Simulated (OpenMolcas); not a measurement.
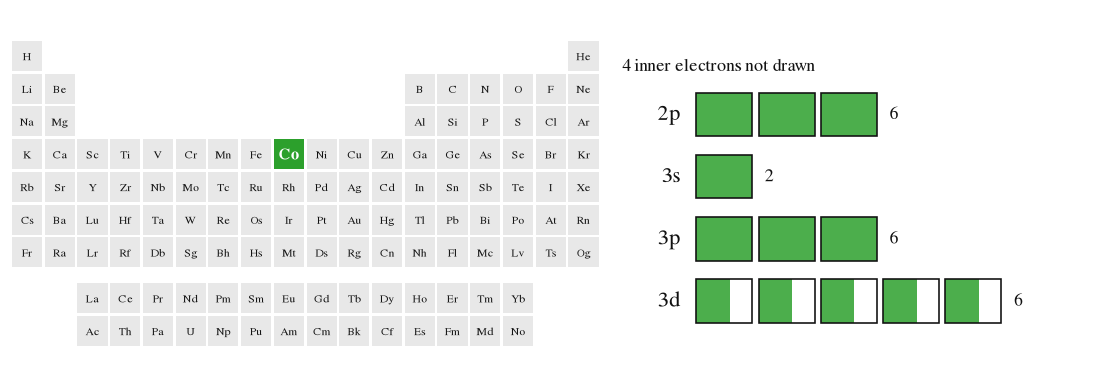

Left, the place of cobalt in the periodic table; right, the outer shells of the leading configuration of the lowest level: a box for each of the 2l + 1 orbitals, shaded by the share of the shell that is filled, with the electron count at the right.

**Run report: Co³⁺, multiconfigurational calculation (part 1 of 2)**

System: Co³⁺, among 6 point charges of −1.5 e at 1.76 Å, trigonal antiprism (D3d), axial distortion 1.18, whose field is part of the energies.
Method: state-averaged CASSCF, active space 6 electrons in the shell 3d, basis ANO-RCC-VTZP, DKH2 scalar Hamiltonian, spin-orbit coupling by RASSI with atomic mean-field integrals (OpenMolcas).

### The input
```
&GATEWAY
Coord
1

Co 0.0 0.0 0.0
Basis=ANO-RCC-VTZP
Group=XYZ
NoMove
AngMom=0.0 0.0 0.0
AMFI
XField
3 Angstrom 0
0.000000 1.589712 0.755258 -1.500000
1.376731 -0.794856 0.755258 -1.500000
1.376731 0.794856 -0.755258 -1.500000
&SEWARD
&RASSCF
FileOrb=start.orb
Symmetry=1
Spin=5
nActEl=6 0 0
Inactive=3 6
Ras2=5 0
CIRoot=5 5 1
SDav=5
CIMx=300
Iter=120 100
PrWF=0.3
OrbListing=Nothing
MaxOrb=0
SupSym
1
15 4 5 6 7 8 12 13 14 15 16 17 18 19 20 21
0
>>> COPY $Project.JobIph JOB001
&RASSCF
FileOrb=start.orb
Symmetry=1
Spin=3
nActEl=6 0 0
Inactive=3 6
Ras2=5 0
CIRoot=45 45 1
SDav=45
CIMx=300
Iter=120 100
PrWF=0.3
OrbListing=Nothing
MaxOrb=0
SupSym
1
15 4 5 6 7 8 12 13 14 15 16 17 18 19 20 21
0
>>> COPY $Project.JobIph JOB002
&RASSCF
FileOrb=start.orb
Symmetry=1
Spin=1
nActEl=6 0 0
Inactive=3 6
Ras2=5 0
CIRoot=50 50 1
SDav=50
CIMx=300
Iter=120 100
PrWF=0.3
OrbListing=Nothing
MaxOrb=0
SupSym
1
15 4 5 6 7 8 12 13 14 15 16 17 18 19 20 21
0
>>> COPY $Project.JobIph JOB003
&RASSI
NrOfJobIphs=3 5 45 50
1 2 3 4 5
1 2 3 4 5 6 7 8 9 10 11 12 13 14 15 16 17 18 19 20 21 22 23 24 25 26 27
28 29 30 31 32 33 34 35 36 37 38 39 40 41 42 43 44 45
1 2 3 4 5 6 7 8 9 10 11 12 13 14 15 16 17 18 19 20 21 22 23 24 25 26 27
28 29 30 31 32 33 34 35 36 37 38 39 40 41 42 43 44 45 46 47 48 49 50
IphNames
JOB001
JOB002
JOB003
EJob
SpinOrbit
DIPRint=1.0
SOCoupling=1000.0
Subsets=2
Property=9
'ANGMOM' 1 'ANGMOM' 2 'ANGMOM' 3 'MLTPL  1' 1 'MLTPL  1' 2 'MLTPL  1' 3
'AMFI' 1 'AMFI' 2 'AMFI' 3
SOProperty=3
'ANGMOM' 1 'ANGMOM' 2 'ANGMOM' 3
```

The file start.orb holds starting orbitals from an earlier step. A driver script formed the levels outside the program, from RASSI's spin-orbit matrix and the active-space energies, averaged over the components of each term or state.

Launched with:
```bash
OMP_NUM_THREADS=1 MOLCAS_MEM=1689 MOLCAS_PROJECT=a pymolcas a.inp > a.log  # once for each step of the input, in one work folder
```

### Output (extracts)
```
--- SEWARD ---
Basis set label: CO.ANO-RCC...6S5P3D2F1G.

      Electronic valence basis set:
      ------------------
      Associated Effective Charge  27.000000 au
      Associated Actual Charge     27.000000 au
      Nuclear Model: Point charge

      Shell  nPrim  nBasis  Cartesian Spherical Contaminant
         s      21       6        X
         p      15       5        X
         d      10       3                 X
         f       6       2                 X
         g       4       1                 X
                  Relativistic Douglas-Kroll-Hess integrals:
                    - DKH order of Hamiltonian: 2
                    - DKH order of Properties : 0
                  Atomic mean-field integrals
--- RASSCF ---
Wave function specifications:
      -----------------------------

      Number of closed shell electrons          18
      Number of electrons in active shells       6
      Max number of holes in RAS1 space          0
      Max nr of electrons in RAS3 space          0
      Number of inactive orbitals                9
      Number of active orbitals                  5
      Number of secondary orbitals              45
      Spin quantum number                      2.0
      State symmetry                             1
Orbital specifications:
      -----------------------

      Symmetry species                           1   2
                                                ag  au
      Frozen orbitals                            0   0
      Inactive orbitals                          3   6
      Active orbitals                            5   0
      RAS1 orbitals                              0   0
      RAS2 orbitals                              5   0
      RAS3 orbitals                              0   0
      Secondary orbitals                        22  23
      Deleted orbitals                           0   0
      Number of basis functions                 30  29
      Number of CSFs                             5
      Number of root(s) required                 5
      Iter CI   SX   CI       RASSCF       Energy    max ROT     max BLB   max BLB  Level Ln srch  Step   QN
          iter iter root      energy       change     param      element    value   shift minimum  type update
 Nr of preliminary CI iterations:   1
      Total energies have been shifted. Add                -1000.00 au
        1   1   10    0  -397.64461681    0.00E+00  -1.71E-01*   8  16 1  4.84E-01*  0.00   0.00    SX    NO
        2   1   13    0  -397.90654580   -2.62E-01* -7.01E-02    6  12 2  3.64E-01*  0.21   0.00    SX    NO
        3   1   12    0  -397.95126364   -4.47E-02* -5.04E-02    5  11 2 -1.54E-01*  0.00   0.00    SX    NO
        4   1   13    0  -397.96140056   -1.01E-02*  3.74E-02    6  12 2  1.13E-01*  0.12   0.00    SX    NO
        5   1   13    0  -397.96684246   -5.44E-03* -1.55E-02    6  12 2 -7.49E-02*  0.01   0.60    QN   YES
        6   1   11    0  -397.97121380   -4.37E-03*  2.91E-03    4  10 2 -3.29E-03*  0.05   1.03    QN   YES
        7   1   10    0  -397.97122099   -7.19E-06*  1.32E-03    6  19 1  8.65E-04*  0.05   0.68    QN   YES
        8   1    8    0  -397.97122360   -2.61E-06* -5.30E-05    6  12 2  8.16E-05   0.05   0.98    QN   YES
        9   1    7    0  -397.97122361   -8.76E-09  -1.70E-05    5  11 2 -1.31E-05   0.05   0.86    QN   YES
      Convergence after  9 iterations
       10   1    7    0  -397.97122361   -4.45E-10  -1.70E-05    4  10 2 -5.19E-06   0.05   0.86    QN   YES
      Natural orbitals and occupation numbers for root  1
      sym 1:   1.000000   1.000000   2.000000   1.000000   1.000000
      Natural orbitals and occupation numbers for root  2
      sym 1:   1.000000   1.000000   1.000000   1.000000   2.000000
      Natural orbitals and occupation numbers for root  3
      sym 1:   2.000000   1.000000   1.000000   1.000000   1.000000
::    RASSCF root number  1 Total energy:  -1397.99488659
::    RASSCF root number  2 Total energy:  -1397.98215872
::    RASSCF root number  3 Total energy:  -1397.98215872
::    RASSCF root number  4 Total energy:  -1397.94845701
::    RASSCF root number  5 Total energy:  -1397.94845700
--- RASSCF ---
Wave function specifications:
      -----------------------------

      Number of closed shell electrons          18
      Number of electrons in active shells       6
      Max number of holes in RAS1 space          0
      Max nr of electrons in RAS3 space          0
      Number of inactive orbitals                9
      Number of active orbitals                  5
      Number of secondary orbitals              45
      Spin quantum number                      1.0
      State symmetry                             1
Orbital specifications:
      -----------------------

      Symmetry species                           1   2
                                                ag  au
      Frozen orbitals                            0   0
      Inactive orbitals                          3   6
      Active orbitals                            5   0
      RAS1 orbitals                              0   0
      RAS2 orbitals                              5   0
      RAS3 orbitals                              0   0
      Secondary orbitals                        22  23
      Deleted orbitals                           0   0
      Number of basis functions                 30  29
      Number of CSFs                            45
      Number of root(s) required                45
      Iter CI   SX   CI       RASSCF       Energy    max ROT     max BLB   max BLB  Level Ln srch  Step   QN
          iter iter root      energy       change     param      element    value   shift minimum  type update
 Nr of preliminary CI iterations:   1
      Total energies have been shifted. Add                -1000.00 au
        1   1   10    0  -397.79238594    0.00E+00   1.12E-02    6  14 1 -2.08E-02*  0.04   0.00    SX    NO
        2   1   12    0  -397.79294669   -5.61E-04*  6.81E-03    4  12 2 -2.14E-02*  0.02   0.00    SX    NO
        3   1   12    0  -397.79306704   -1.20E-04* -5.73E-03    4  12 2  1.26E-02*  0.04   0.00    SX    NO
        4   1   12    0  -397.79313249   -6.55E-05* -4.42E-03    4  12 2 -9.82E-03*  0.02   0.00    SX    NO
        5   1   12    0  -397.79316717   -3.47E-05* -1.89E-03    4  12 2  7.24E-03*  0.03   0.57    LS   YES
        6   1    7    0  -397.79321333   -4.62E-05*  2.28E-04    6  19 1 -7.47E-05   0.03   1.01    QN   YES
        7   1    7    0  -397.79321335   -1.86E-08*  8.59E-05    6  19 1  5.47E-05   0.03   0.66    QN   YES
        8   1    5    0  -397.79321335   -7.65E-09   1.83E-06    4  12 2 -4.27E-06   0.03   1.00    QN   YES
      Convergence after  8 iterations
        9   1    5    0  -397.79321335   -7.73E-12   1.83E-06    4  12 2 -4.88E-07   0.03   1.00    QN   YES
      Natural orbitals and occupation numbers for root  1
      sym 1:   1.466475   0.617466   1.832118   0.617466   1.466475
      Natural orbitals and occupation numbers for root  2
      sym 1:   1.623892   0.418857   1.820846   0.900726   1.235680
      Natural orbitals and occupation numbers for root  3
      sym 1:   1.646407   0.890300   1.235454   0.422947   1.804893
::    RASSCF root number  1 Total energy:  -1397.87820628
::    RASSCF root number  2 Total energy:  -1397.87659631
::    RASSCF root number  3 Total energy:  -1397.87659631
::    RASSCF root number  4 Total energy:  -1397.87306669
::    RASSCF root number  5 Total energy:  -1397.87306669
::    RASSCF root number  6 Total energy:  -1397.86732004
::    RASSCF root number  7 Total energy:  -1397.86249694
::    RASSCF root number  8 Total energy:  -1397.86249694
::    RASSCF root number  9 Total energy:  -1397.85691632
::    RASSCF root number 10 Total energy:  -1397.85691632
::    RASSCF root number 11 Total energy:  -1397.85372365
::    RASSCF root number 12 Total energy:  -1397.84972378
::    RASSCF root number 13 Total energy:  -1397.84972378
::    RASSCF root number 14 Total energy:  -1397.84721930
::    RASSCF root number 15 Total energy:  -1397.84634439
::    RASSCF root number 16 Total energy:  -1397.84175117
::    RASSCF root number 17 Total energy:  -1397.84175117
::    RASSCF root number 18 Total energy:  -1397.83558853
::    RASSCF root number 19 Total energy:  -1397.83260850
::    RASSCF root number 20 Total energy:  -1397.83131640
::    RASSCF root number 21 Total energy:  -1397.83131640
::    RASSCF root number 22 Total energy:  -1397.83012671
::    RASSCF root number 23 Total energy:  -1397.82887412
::    RASSCF root number 24 Total energy:  -1397.82887412
::    RASSCF root number 25 Total energy:  -1397.81632123
::    RASSCF root number 26 Total energy:  -1397.81632122
::    RASSCF root number 27 Total energy:  -1397.80974277
::    RASSCF root number 28 Total energy:  -1397.80974277
::    RASSCF root number 29 Total energy:  -1397.80961068
::    RASSCF root number 30 Total energy:  -1397.80729939
--- RASSCF ---
Wave function specifications:
      -----------------------------

      Number of closed shell electrons          18
      Number of electrons in active shells       6
      Max number of holes in RAS1 space          0
      Max nr of electrons in RAS3 space          0
      Number of inactive orbitals                9
      Number of active orbitals                  5
      Number of secondary orbitals              45
      Spin quantum number                      0.0
      State symmetry                             1
Orbital specifications:
      -----------------------

      Symmetry species                           1   2
                                                ag  au
      Frozen orbitals                            0   0
      Inactive orbitals                          3   6
      Active orbitals                            5   0
      RAS1 orbitals                              0   0
      RAS2 orbitals                              5   0
      RAS3 orbitals                              0   0
      Secondary orbitals                        22  23
      Deleted orbitals                           0   0
      Number of basis functions                 30  29
      Number of CSFs                            50
      Number of root(s) required                50
      Iter CI   SX   CI       RASSCF       Energy    max ROT     max BLB   max BLB  Level Ln srch  Step   QN
          iter iter root      energy       change     param      element    value   shift minimum  type update
 Nr of preliminary CI iterations:   1
      Total energies have been shifted. Add                -1000.00 au
        1   1    9    0  -397.70462073    0.00E+00   4.74E-03    6  14 1 -8.61E-03*  0.03   0.00    SX    NO
        2   1   12    0  -397.70475643   -1.36E-04* -2.94E-03    4  12 2 -1.08E-02*  0.01   0.00    SX    NO
        3   1   12    0  -397.70478710   -3.07E-05*  2.45E-03    4  12 2  6.51E-03*  0.02   0.00    SX    NO
        4   1   12    0  -397.70480395   -1.69E-05* -1.89E-03    4  12 2 -5.14E-03*  0.02   0.00    SX    NO
        5   1   12    0  -397.70481330   -9.35E-06* -8.12E-04    4  12 2  3.83E-03*  0.02   0.57    LS   YES
        6   1    7    0  -397.70482604   -1.27E-05*  6.09E-05    4  12 2 -2.14E-05   0.02   1.00    QN   YES
        7   1    6    0  -397.70482604   -1.98E-09   2.20E-05    6  19 1  1.33E-05   0.02   0.69    QN   YES
      Convergence after  7 iterations
        8   1    6    0  -397.70482604   -6.05E-10   2.20E-05    4  12 2 -1.49E-06   0.02   0.69    QN   YES
      Natural orbitals and occupation numbers for root  1
      sym 1:   1.798007   0.240999   1.921989   0.240999   1.798007
      Natural orbitals and occupation numbers for root  2
      sym 1:   1.976263   0.649862   1.362006   0.649862   1.362006
      Natural orbitals and occupation numbers for root  3
      sym 1:   1.698598   0.347472   1.245092   0.823819   1.885019
::    RASSCF root number  1 Total energy:  -1397.83404185
::    RASSCF root number  2 Total energy:  -1397.82766710
::    RASSCF root number  3 Total energy:  -1397.81850477
::    RASSCF root number  4 Total energy:  -1397.81850477
::    RASSCF root number  5 Total energy:  -1397.81425398
::    RASSCF root number  6 Total energy:  -1397.81004391
::    RASSCF root number  7 Total energy:  -1397.81004391
::    RASSCF root number  8 Total energy:  -1397.80132794
::    RASSCF root number  9 Total energy:  -1397.80132794
::    RASSCF root number 10 Total energy:  -1397.79667404
::    RASSCF root number 11 Total energy:  -1397.79614759
::    RASSCF root number 12 Total energy:  -1397.79614758
::    RASSCF root number 13 Total energy:  -1397.79481630
::    RASSCF root number 14 Total energy:  -1397.78501261
::    RASSCF root number 15 Total energy:  -1397.78343521
::    RASSCF root number 16 Total energy:  -1397.78315422
::    RASSCF root number 17 Total energy:  -1397.78315422
::    RASSCF root number 18 Total energy:  -1397.77835289
::    RASSCF root number 19 Total energy:  -1397.77835289
::    RASSCF root number 20 Total energy:  -1397.77448460
::    RASSCF root number 21 Total energy:  -1397.77253471
::    RASSCF root number 22 Total energy:  -1397.77253471
::    RASSCF root number 23 Total energy:  -1397.76153347
::    RASSCF root number 24 Total energy:  -1397.76153347
::    RASSCF root number 25 Total energy:  -1397.75780078
::    RASSCF root number 26 Total energy:  -1397.73572105
::    RASSCF root number 27 Total energy:  -1397.73523193
::    RASSCF root number 28 Total energy:  -1397.73523192
::    RASSCF root number 29 Total energy:  -1397.73445686
::    RASSCF root number 30 Total energy:  -1397.72288503
```

(Continued in part 2.) Outcome of the run: converged.

Cost: the OpenMolcas run behind this took 18 s (wall time) on one thread of Intel Xeon 6975P-C (Granite Rapids). The host was shared with other jobs.
